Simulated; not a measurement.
Geometry relaxation, with input and output: CuW₇O₂₄ (part 1 of 2)

- system: CuW₇O₂₄ (defect cell, 32 atoms in the cell)
- method: DFT PBE, scalar-relativistic, plane waves, PAW, spin-polarised

The structure derives from a Materials Project entry. It belongs to a series of runs on one base structure; here: Cu on a W site (a), charge +0, atoms relaxed at the host's cell, started again with a moment of 1 μB. Figures and captions count atoms from 1; the log counts them from 0 in places.

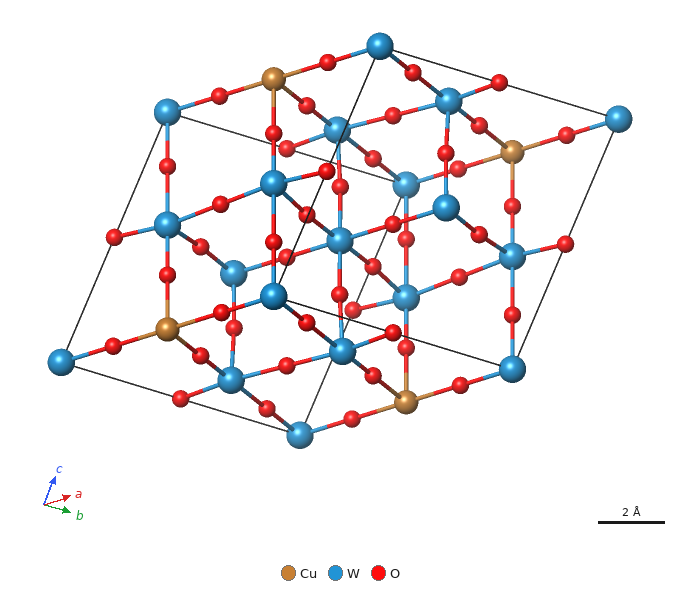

Figure 1. The starting structure (ball-and-stick view of the cell of the calculation, seen at an oblique angle). Near neighbours in the crystal (not all of them lie inside the picture): Cu has 6 O at 1.91 to 1.95 Å; W has 6 O at 1.76 to 2.07 Å; O has 2 W at 1.91 to 2.07 Å; O has 1 Cu at 1.91 to 1.95 Å and 1 W at 1.76 to 1.88 Å.

**Input file**
```yaml
crystal:
  lattice:
    - [0.0, 0.0, -7.652261863]
    - [7.652261863, 0.0, -3.8261309315]
    - [0.0, -7.652261863, -3.8261309315]
  atoms:
    - { symbol: Cu, position: [0.5, 0.0, 0.0], spin: 1.0 }
    - { symbol: W, position: [1.0, 0.0, 0.0] }
    - { symbol: W, position: [0.2598113052, 0.0, 0.4803773896] }
    - { symbol: W, position: [0.7401886948, 0.0, 0.5196226104] }
    - { symbol: W, position: [0.2598113052, 0.4803773896, 0.0] }
    - { symbol: W, position: [0.7401886948, 0.5196226104, 0.0] }
    - { symbol: W, position: [0.5, 0.5, 0.5] }
    - { symbol: W, position: [0.0, 0.5, 0.5] }
    - { symbol: O, position: [0.25, 0.5, 0.5] }
    - { symbol: O, position: [0.75, 0.5, 0.5] }
    - { symbol: O, position: [0.0, 0.5, 1.0] }
    - { symbol: O, position: [0.5, 0.5, 1.0] }
    - { symbol: O, position: [0.0, 0.0, 0.5] }
    - { symbol: O, position: [0.5, 0.0, 0.5] }
    - { symbol: O, position: [0.245030479, 0.0, 1.0] }
    - { symbol: O, position: [0.754969521, 0.0, 1.0] }
    - { symbol: O, position: [0.6257958608, 0.4976733616, 0.2507349169] }
    - { symbol: O, position: [0.1234692224, 0.5023266384, 0.2507349169] }
    - { symbol: O, position: [0.3742041392, 0.5023266384, 0.7492650831] }
    - { symbol: O, position: [0.8765307776, 0.4976733616, 0.7492650831] }
    - { symbol: O, position: [0.3749595088, 0.0, 0.2500809824] }
    - { symbol: O, position: [0.8752354069, 0.0, 0.2495291862] }
    - { symbol: O, position: [0.6250404912, 0.0, 0.7499190176] }
    - { symbol: O, position: [0.1247645931, 0.0, 0.7504708138] }
    - { symbol: O, position: [0.3749595088, 0.2500809824, 0.0] }
    - { symbol: O, position: [0.8752354069, 0.2495291862, 0.0] }
    - { symbol: O, position: [0.1234692224, 0.2507349169, 0.5023266384] }
    - { symbol: O, position: [0.6257958608, 0.2507349169, 0.4976733616] }
    - { symbol: O, position: [0.1247645931, 0.7504708138, 0.0] }
    - { symbol: O, position: [0.6250404912, 0.7499190176, 0.0] }
    - { symbol: O, position: [0.3742041392, 0.7492650831, 0.5023266384] }
    - { symbol: O, position: [0.8765307776, 0.7492650831, 0.4976733616] }
  host:
    lattice:
      - [3.8261309315, 0.0, 0.0]
      - [0.0, 3.8261309315, 0.0]
      - [0.0, 0.0, 3.8261309315]
    atoms:
      - { symbol: W, position: [0.0, 0.0, 0.0] }
      - { symbol: O, position: [0.0, 0.0, 0.5] }
      - { symbol: O, position: [0.0, 0.5, 0.0] }
      - { symbol: O, position: [0.5, 0.0, 0.0] }
basis:
  ecutwfc: 420
  xc_grid: 2
kpoints:
  mp_grid: { grid: [1, 1, 1], shift: [0.0, 0.0, 0.0] }
hamiltonian:
  xc: pbe
scf:
  occupations: { method: gaussian, width: 0.01 }
output:
  forces: true
  stress: false
  eigenvalues: true
  populations: true
  charged_corrections: { defect_position: [0.5, 0.0, 0.0] }
magnetization:
  spin_polarized: true
relax:
  adjacent_minimum: "off"
  f_tol: 0.025
  max_steps: 45
```

Machine: 4 threads of Arm Neoverse N1, 54 GiB of memory available, shared host.

Command:
```bash
dft run input.yaml --threads 4 --pin off --max-ram 8192MiB --backend cpu --events-out ev --progress --plain --runs-dir out
```

**Log**
```
Engine: dft, aarch64-unknown-linux-gnu
Pseudopotentials: kind: paw
Pseudopotential: Cu, paw, valence charge 19, recommended cutoff 420 eV (normal), Cu.paw
Pseudopotential: W, paw, valence charge 14, recommended cutoff 420 eV (normal), W.paw
Pseudopotential: O, paw, valence charge 6, recommended cutoff 420 eV (normal), O.paw
Functional definition: PBE
  parameter kappa = 0.804
  parameter beta = 0.06672455060314922
  exchange = pbe_x(kappa = kappa, mu = beta*pi^2/3)
  correlation = pbe_c(beta = beta)
Crystal: 32 atoms, lattice volume = 448.094 Å³
Basis set: ecut = 420 eV, 8777 PW (Γ), exchange–correlation on 108×120×120 points (8 copies of the dense FFT grid, shifted against one another)
Bands: 163, of which v1, the nominal top of the filled ones, is band 131 counted from 1 (130 counted from 0)
Symmetry: 16 space group operations
Space group: I4/mmm (ITA 139), of the structure as read, at distance tolerance 7.7e-5 Å
Magnetic group: BNS 139.531 (UNI 1191), of the structure as read, at distance tolerance 7.7e-5 Å
k-points: 1
Non-local potential: Cu, projectors of the file, l = 0: 3, l = 1: 2, l = 2: 3, l = 3: 1
Non-local potential: W, projectors of the file, l = 0: 3, l = 1: 2, l = 2: 2, l = 3: 1
Non-local potential: O, projectors of the file, l = 0: 2, l = 1: 2, l = 2: 1
PAW form: soft (Blöchl's): semilocal exchange-correlation on the pseudo side does not see the compensation charge
PAW one-centre angular grid: Cu, 590 points (default); XC on 64 Gauss nodes
PAW one-centre angular grid: W, 590 points (default); XC on 64 Gauss nodes
PAW one-centre angular grid: O, 110 points (default); XC on 64 Gauss nodes
Initial density: superposition of atomic densities (chi_scale 0.1, normalization cell, long waves kept (reshape's long-wave potential 0.17 eV rms))
Starting moments: Σ|m| = 1 μB on 1 of 32 sites
Initial wavefunctions: pseudopotential atomic-orbital guess
Functional: x = pbe(κ = 0.804, μ = 0.2195149727645171), c = pbe(β = 0.06672455060314922)
SCF iter   1: F=—  HF=-92953.908306 eV  |F-HF|=—  |Δ(HF+E_count)|=         —  Δρ=8.24e-2 (↑8.24e-2 ↓7.99e-2)  dr2=1.18e2  dr2_m=1.76e-1  M=1.000 μB ∫|m|=1.046 μB  β_m=0.30  ethr=3.10e-3  ⟨swp⟩=5.0  Hψ=1064  notcnv=0  defer=16
preconditioner: auto → Resta (q_TF=auto, 2.493 Å⁻¹)  ε∞=4.9  [insulator: Δε(μ)=0.201 eV  Ē_g=12.536 eV  σ=0.010 eV  W_gap=1.00  n_scr=118 (ndim 8)  ℏωp=24.6 eV  f_vac=0.135  D(μ)=0.00/eV (n_scr^D=0)  ε∞_Penn≈4.9]
spin=Collinear: Resta preconditioning applied to the charge; magnetization (m = ρ↑ − ρ↓) channel mixes plain (no charge-response kernel on spin).
SCF iter   2: F=—  HF=-92936.493837 eV  |F-HF|=—  |Δ(HF+E_count)|=    1.74e1  Δρ=6.83e-2 (↑3.36e-2 ↓6.83e-2)  dr2=4.29e1  dr2_m=2.16e0  M=0.918 μB ∫|m|=0.945 μB  β_m=0.30  ethr=3.10e-3  ⟨swp⟩=3.0  Hψ=810  notcnv=0  defer=50
SCF iter   3: F=—  HF=-92934.040677 eV  |F-HF|=—  |Δ(HF+E_count)|=    2.45e0  Δρ=8.93e-2 (↑8.93e-2 ↓8.88e-2)  dr2=1.28e2  dr2_m=2.96e-2  M=1.000 μB ∫|m|=1.161 μB  β_m=1.00  ethr=3.10e-3  ⟨swp⟩=4.0  Hψ=688  notcnv=0  defer=50
SCF iter   4: F=—  HF=-92931.144730 eV  |F-HF|=—  |Δ(HF+E_count)|=    2.90e0  Δρ=5.18e-2 (↑2.67e-2 ↓5.18e-2)  dr2=2.72e1  dr2_m=1.03e0  M=0.675 μB ∫|m|=0.794 μB  β_m=0.30  ethr=3.10e-3  ⟨swp⟩=2.0  Hψ=646  notcnv=0  defer=56
SCF iter   5: F=—  HF=-92929.828504 eV  |F-HF|=—  |Δ(HF+E_count)|=    1.32e0  Δρ=4.05e-2 (↑2.08e-2 ↓4.05e-2)  dr2=1.55e1  dr2_m=5.29e-1  M=1.000 μB ∫|m|=1.083 μB  β_m=0.30  ethr=3.10e-3  ⟨swp⟩=2.0  Hψ=443  notcnv=0  defer=55
SCF iter   6: F=—  HF=-92930.494646 eV  |F-HF|=—  |Δ(HF+E_count)|=   6.66e-1  Δρ=6.56e-2 (↑6.56e-2 ↓5.62e-2)  dr2=6.40e1  dr2_m=1.24e-1  M=1.000 μB ∫|m|=1.142 μB  β_m=0.30  ethr=3.10e-3  ⟨swp⟩=2.0  Hψ=437  notcnv=0  defer=55
SCF iter   7: F=—  HF=-92929.460615 eV  |F-HF|=—  |Δ(HF+E_count)|=    1.03e0  Δρ=3.40e-2 (↑2.10e-2 ↓3.40e-2)  dr2=1.46e1  dr2_m=2.26e-1  M=1.291 μB ∫|m|=1.391 μB  β_m=0.30  ethr=3.10e-3  ⟨swp⟩=2.0  Hψ=516  notcnv=0  defer=56
SCF iter   8: F=—  HF=-92929.456519 eV  |F-HF|=—  |Δ(HF+E_count)|=   4.10e-3  Δρ=3.45e-2 (↑2.37e-2 ↓3.45e-2)  dr2=1.31e1  dr2_m=6.59e-1  M=3.000 μB ∫|m|=3.078 μB  β_m=0.30  ethr=3.10e-3  ⟨swp⟩=1.5  Hψ=377  notcnv=0  defer=55
SCF iter   9: F=—  HF=-92929.130083 eV  |F-HF|=—  |Δ(HF+E_count)|=   3.26e-1  Δρ=1.40e-2 (↑1.10e-2 ↓1.40e-2)  dr2=7.07e-1  dr2_m=3.60e-1  M=3.000 μB ∫|m|=3.098 μB  β_m=1.00  ethr=3.10e-3  ⟨swp⟩=2.0  Hψ=275  notcnv=0  defer=55
SCF iter  10: F=—  HF=-92929.113898 eV  |F-HF|=—  |Δ(HF+E_count)|=   1.62e-2  Δρ=1.54e-2 (↑1.54e-2 ↓1.24e-2)  dr2=4.74e-1  dr2_m=6.44e-1  M=5.000 μB ∫|m|=5.148 μB  β_m=1.00  ethr=2.71e-4  ⟨swp⟩=2.5  Hψ=596  notcnv=0  defer=53
SCF iter  11: F=—  HF=-92929.315547 eV  |F-HF|=—  |Δ(HF+E_count)|=   2.02e-1  Δρ=3.45e-2 (↑4.07e-3 ↓3.45e-2)  dr2=4.17e0  dr2_m=1.44e0  M=5.000 μB ∫|m|=5.375 μB  β_m=1.00  ethr=1.82e-4  ⟨swp⟩=2.0  Hψ=544  notcnv=0  defer=53
SCF iter  12: F=—  HF=-92929.082601 eV  |F-HF|=—  |Δ(HF+E_count)|=   2.33e-1  Δρ=1.39e-2 (↑1.29e-2 ↓1.39e-2)  dr2=3.22e0  dr2_m=2.95e-3  M=5.000 μB ∫|m|=5.403 μB  β_m=1.00  ethr=1.82e-4  ⟨swp⟩=2.0  Hψ=647  notcnv=0  defer=53
SCF iter  13: F=—  HF=-92929.247986 eV  |F-HF|=—  |Δ(HF+E_count)|=   1.65e-1  Δρ=1.08e-2 (↑1.08e-2 ↓9.48e-3)  dr2=2.05e0  dr2_m=3.28e-3  M=5.000 μB ∫|m|=5.446 μB  β_m=0.30  ethr=1.82e-4  ⟨swp⟩=2.0  Hψ=534  notcnv=0  defer=53
Mixer restart at iter 13: flushing history
spin-set hold released at iteration 13 (site moments contracting): the magnetisation degrees of freedom join the quasi-Newton model from the next iteration; the mixer history was flushed
SCF iter  14: F=—  HF=-92930.359841 eV  |F-HF|=—  |Δ(HF+E_count)|=    1.11e0  Δρ=6.77e-2 (↑1.08e-2 ↓6.77e-2)  dr2=1.97e1  dr2_m=5.18e0  M=3.000 μB ∫|m|=3.807 μB  β_m=0.11  ethr=1.82e-4  ⟨swp⟩=2.0  Hψ=647  notcnv=0  defer=53  recentre
SCF iter  15: F=—  HF=-92929.293065 eV  |F-HF|=—  |Δ(HF+E_count)|=    1.07e0  Δρ=2.86e-2 (↑8.87e-3 ↓2.86e-2)  dr2=1.56e0  dr2_m=1.41e0  M=5.000 μB ∫|m|=5.470 μB  β_m=0.11  ethr=1.82e-4  ⟨swp⟩=2.5  Hψ=545  notcnv=0  defer=53
SCF iter  16: F=—  HF=-92929.322643 eV  |F-HF|=—  |Δ(HF+E_count)|=   2.96e-2  Δρ=1.02e-2 (↑8.45e-3 ↓1.02e-2)  dr2=1.70e0  dr2_m=4.71e-3  M=5.000 μB ∫|m|=5.457 μB  β_m=0.02  ethr=1.82e-4  ⟨swp⟩=1.5  Hψ=377  notcnv=0  defer=53
SCF iter  17: F=—  HF=-92929.364097 eV  |F-HF|=—  |Δ(HF+E_count)|=   4.15e-2  Δρ=2.84e-2 (↑7.35e-3 ↓2.84e-2)  dr2=1.83e0  dr2_m=1.30e0  M=5.000 μB ∫|m|=5.504 μB  β_m=0.02  ethr=1.82e-4  ⟨swp⟩=1.5  Hψ=274  notcnv=0  defer=53
SCF iter  18: F=—  HF=-92929.437707 eV  |F-HF|=—  |Δ(HF+E_count)|=   7.36e-2  Δρ=2.75e-2 (↑5.84e-3 ↓2.75e-2)  dr2=1.96e0  dr2_m=1.13e0  M=5.000 μB ∫|m|=5.526 μB  β_m=0.05  ethr=1.82e-4  ⟨swp⟩=1.5  Hψ=274  notcnv=0  defer=53
SCF iter  19: F=—  HF=-92929.585169 eV  |F-HF|=—  |Δ(HF+E_count)|=   1.47e-1  Δρ=2.27e-2 (↑1.62e-3 ↓2.27e-2)  dr2=2.15e0  dr2_m=5.61e-1  M=5.000 μB ∫|m|=5.605 μB  β_m=0.09  ethr=1.82e-4  ⟨swp⟩=2.0  Hψ=542  notcnv=0  defer=53
SCF iter  20: F=—  HF=-92929.537478 eV  |F-HF|=—  |Δ(HF+E_count)|=   4.77e-2  Δρ=1.96e-2 (↑1.16e-3 ↓1.96e-2)  dr2=1.73e0  dr2_m=3.96e-1  M=5.000 μB ∫|m|=5.633 μB  β_m=0.16  ethr=1.82e-4  ⟨swp⟩=2.0  Hψ=379  notcnv=0  defer=53
SCF iter  21: F=—  HF=-92929.567013 eV  |F-HF|=—  |Δ(HF+E_count)|=   2.95e-2  Δρ=2.22e-2 (↑7.12e-4 ↓2.22e-2)  dr2=2.21e0  dr2_m=4.91e-1  M=5.000 μB ∫|m|=5.599 μB  β_m=0.21  ethr=1.82e-4  ⟨swp⟩=2.0  Hψ=329  notcnv=0  defer=53
SCF iter  22: F=—  HF=-92929.543855 eV  |F-HF|=—  |Δ(HF+E_count)|=   2.32e-2  Δρ=2.15e-2 (↑4.78e-4 ↓2.15e-2)  dr2=2.04e0  dr2_m=4.65e-1  M=5.000 μB ∫|m|=5.597 μB  β_m=0.58  ethr=1.82e-4  ⟨swp⟩=1.5  Hψ=331  notcnv=0  defer=53
SCF iter  23: F=—  HF=-92929.519226 eV  |F-HF|=—  |Δ(HF+E_count)|=   2.46e-2  Δρ=1.25e-2 (↑2.63e-4 ↓1.25e-2)  dr2=6.95e-1  dr2_m=1.56e-1  M=5.000 μB ∫|m|=5.596 μB  β_m=0.70  ethr=1.82e-4  ⟨swp⟩=1.5  Hψ=324  notcnv=0  defer=53
SCF iter  24: F=—  HF=-92929.527144 eV  |F-HF|=—  |Δ(HF+E_count)|=   7.92e-3  Δρ=1.85e-2 (↑1.80e-4 ↓1.85e-2)  dr2=1.50e0  dr2_m=3.50e-1  M=5.000 μB ∫|m|=5.665 μB  β_m=0.41  ethr=1.82e-4  ⟨swp⟩=1.5  Hψ=274  notcnv=0  defer=53
SCF iter  25: F=—  HF=-92929.522170 eV  |F-HF|=—  |Δ(HF+E_count)|=   4.97e-3  Δρ=1.62e-2 (↑9.08e-5 ↓1.62e-2)  dr2=1.15e0  dr2_m=2.68e-1  M=5.000 μB ∫|m|=5.653 μB  β_m=0.32  ethr=1.82e-4  ⟨swp⟩=1.0  Hψ=273  notcnv=0  defer=53
SCF iter  26: F=—  HF=-92929.518403 eV  |F-HF|=—  |Δ(HF+E_count)|=   3.77e-3  Δρ=9.71e-3 (↑4.99e-5 ↓9.71e-3)  dr2=4.17e-1  dr2_m=9.65e-2  M=5.000 μB ∫|m|=5.633 μB  β_m=0.18  ethr=1.82e-4  ⟨swp⟩=1.0  Hψ=273  notcnv=0  defer=53
SCF iter  27: F=—  HF=-92929.518028 eV  |F-HF|=—  |Δ(HF+E_count)|=   3.75e-4  Δρ=8.65e-3 (↑2.89e-5 ↓8.65e-3)  dr2=3.30e-1  dr2_m=7.67e-2  M=5.000 μB ∫|m|=5.611 μB  β_m=0.10  ethr=1.60e-4  ⟨swp⟩=1.0  Hψ=273  notcnv=0  defer=53
SCF iter  28: F=—  HF=-92929.517183 eV  |F-HF|=—  |Δ(HF+E_count)|=   8.45e-4  Δρ=2.41e-3 (↑2.29e-5 ↓2.41e-3)  dr2=2.54e-2  dr2_m=5.97e-3  M=5.000 μB ∫|m|=5.615 μB  β_m=0.15  ethr=1.26e-4  ⟨swp⟩=1.0  Hψ=273  notcnv=0  defer=53
SCF iter  29: F=—  HF=-92929.517128 eV  |F-HF|=—  |Δ(HF+E_count)|=   5.50e-5  Δρ=1.75e-3 (↑1.96e-5 ↓1.75e-3)  dr2=1.35e-2  dr2_m=3.17e-3  M=5.000 μB ∫|m|=5.616 μB  β_m=0.36  ethr=9.73e-6  ⟨swp⟩=1.0  Hψ=273  notcnv=0  defer=53
SCF iter  30: F=—  HF=-92929.519943 eV  |F-HF|=—  |Δ(HF+E_count)|=   2.81e-3  Δρ=7.60e-4 (↑1.80e-5 ↓7.60e-4)  dr2=2.52e-3  dr2_m=5.97e-4  M=5.000 μB ∫|m|=5.618 μB  β_m=0.68  ethr=5.16e-6  ⟨swp⟩=1.0  Hψ=273  notcnv=0  defer=53
SCF iter  31: F=—  HF=-92929.519940 eV  |F-HF|=—  |Δ(HF+E_count)|=   3.07e-6  Δρ=2.53e-4 (↑1.47e-5 ↓2.53e-4)  dr2=3.09e-4  dr2_m=6.46e-5  M=5.000 μB ∫|m|=5.619 μB  β_m=0.54  ethr=9.64e-7  ⟨swp⟩=1.0  Hψ=273  notcnv=0  defer=53
SCF iter  32: F=—  HF=-92929.519940 eV  |F-HF|=—  |Δ(HF+E_count)|=   5.50e-8  Δρ=3.35e-4 (↑5.28e-6 ↓3.35e-4)  dr2=5.01e-4  dr2_m=1.14e-4  M=5.000 μB ∫|m|=5.618 μB  β_m=0.54  ethr=1.18e-7  ⟨swp⟩=1.0  Hψ=273  notcnv=0  defer=53
SCF iter  33: F=—  HF=-92929.519939 eV  |F-HF|=—  |Δ(HF+E_count)|=   1.06e-6  Δρ=1.56e-4 (↑3.78e-6 ↓1.56e-4)  dr2=1.10e-4  dr2_m=2.47e-5  M=5.000 μB ∫|m|=5.619 μB  β_m=0.40  ethr=1.18e-7  ⟨swp⟩=1.0  Hψ=273  notcnv=0  defer=53
SCF iter  34: F=—  HF=-92929.519939 eV  |F-HF|=—  |Δ(HF+E_count)|=   1.39e-7  Δρ=1.23e-4 (↑1.44e-6 ↓1.23e-4)  dr2=6.81e-5  dr2_m=1.55e-5  M=5.000 μB ∫|m|=5.619 μB  β_m=0.25  ethr=4.20e-8  ⟨swp⟩=1.0  Hψ=273  notcnv=0  defer=53
SCF iter  35: F=-92929.519938 eV  HF=-92929.519938 eV  |F-HF|=6.67e-8  |Δ(HF+E_count)|=   1.80e-7  Δρ=4.45e-6 (↑8.69e-7 ↓4.45e-6)  dr2=8.09e-8  dr2_m=2.17e-8  M=5.000 μB ∫|m|=5.618 μB  ethr=5.99e-9  ⟨swp⟩=10.0  Hψ=1204  notcnv=0
SCF 1 converged in 35 iterations: F = -92929.519938 eV  dr2 = 8.09e-8
  greatest PAW one-centre occupation: 1.000 electrons in one spin orbital (limit 2), on the Cu atom at site 0 (counted from 0), in its partial waves of l = 0
relax step   1: F+E_penalty+E_count = -92929.51993834 eV  Δ(F+E_penalty+E_count) = +0.000e0 eV  max|allowed force component| = 4.317e-3 eV/Å  Δτ_max = 0.0000 Å  (35 SCF iters, dr2 threshold 1.56e-5 eV, accepted)
Initial density: handed on by an earlier stage of this run
Starting moments: Σ|m| = 1 μB on 1 of 32 sites; this step starts from the density that it was given
Initial wavefunctions: those handed on with the density
iter 1 solved again at ethr=1.84e-11 eV; its pass at ethr=3.10e-3 eV (dr2=4.81e-8 eV) is discarded
SCF iter   1: F=—  HF=-92929.519938 eV  |F-HF|=—  |Δ(HF+E_count)|=         —  Δρ=4.46e-6 (↑8.54e-7 ↓4.46e-6)  dr2=8.15e-8  dr2_m=2.18e-8  M=5.000 μB ∫|m|=5.618 μB  β_m=0.30  ethr=1.84e-11  ⟨swp⟩=1.0  Hψ=768  notcnv=0
preconditioner: auto → none  [metal: Δε(μ)=0.001 eV  Ē_g=10.777 eV  σ=0.010 eV  W_gap=0.05  n_scr=118 (ndim 8)  ℏωp=24.6 eV  f_vac=0.211  D(μ)=112.59/eV (n_scr^D=2260)]
SCF iter   2: F=—  HF=-92929.519940 eV  |F-HF|=—  |Δ(HF+E_count)|=   2.01e-6  Δρ=4.10e-4 (↑2.12e-6 ↓4.10e-4)  dr2=7.51e-4  dr2_m=1.71e-4  M=5.000 μB ∫|m|=5.619 μB  β_m=0.30  ethr=1.84e-11  ⟨swp⟩=3.5  Hψ=885  notcnv=0
SCF iter   3: F=—  HF=-92929.519938 eV  |F-HF|=—  |Δ(HF+E_count)|=   1.99e-6  Δρ=3.71e-5 (↑6.04e-7 ↓3.71e-5)  dr2=6.15e-6  dr2_m=1.41e-6  M=5.000 μB ∫|m|=5.618 μB  β_m=0.18  ethr=1.84e-11  ⟨swp⟩=2.0  Hψ=535  notcnv=0
SCF iter   4: F=—  HF=-92929.519938 eV  |F-HF|=—  |Δ(HF+E_count)|=   1.59e-8  Δρ=5.52e-6 (↑5.30e-7 ↓5.52e-6)  dr2=1.26e-7  dr2_m=3.26e-8  M=5.000 μB ∫|m|=5.618 μB  β_m=0.18  ethr=1.84e-11  ⟨swp⟩=2.0  Hψ=277  notcnv=0
SCF iter   5: F=—  HF=-92929.519938 eV  |F-HF|=—  |Δ(HF+E_count)|=   1.08e-9  Δρ=5.10e-6 (↑2.42e-7 ↓5.10e-6)  dr2=1.14e-7  dr2_m=2.74e-8  M=5.000 μB ∫|m|=5.618 μB  β_m=0.21  ethr=1.84e-11  ⟨swp⟩=1.0  Hψ=273  notcnv=0
SCF iter   6: F=-92929.519938 eV  HF=-92929.519938 eV  |F-HF|=1.07e-8  |Δ(HF+E_count)|=  1.16e-10  Δρ=1.67e-6 (↑1.18e-7 ↓1.67e-6)  dr2=1.18e-8  dr2_m=3.01e-9  M=5.000 μB ∫|m|=5.618 μB  ethr=1.84e-11  ⟨swp⟩=1.0  Hψ=607  notcnv=0
SCF 2 converged in 6 iterations: F = -92929.519938 eV  dr2 = 1.18e-8
```

The PBE relaxation behind this (32 atoms in its input) needed 23 s (wall time) on 4 threads of Arm Neoverse N1. The machine was shared with other jobs. The program was a development build.
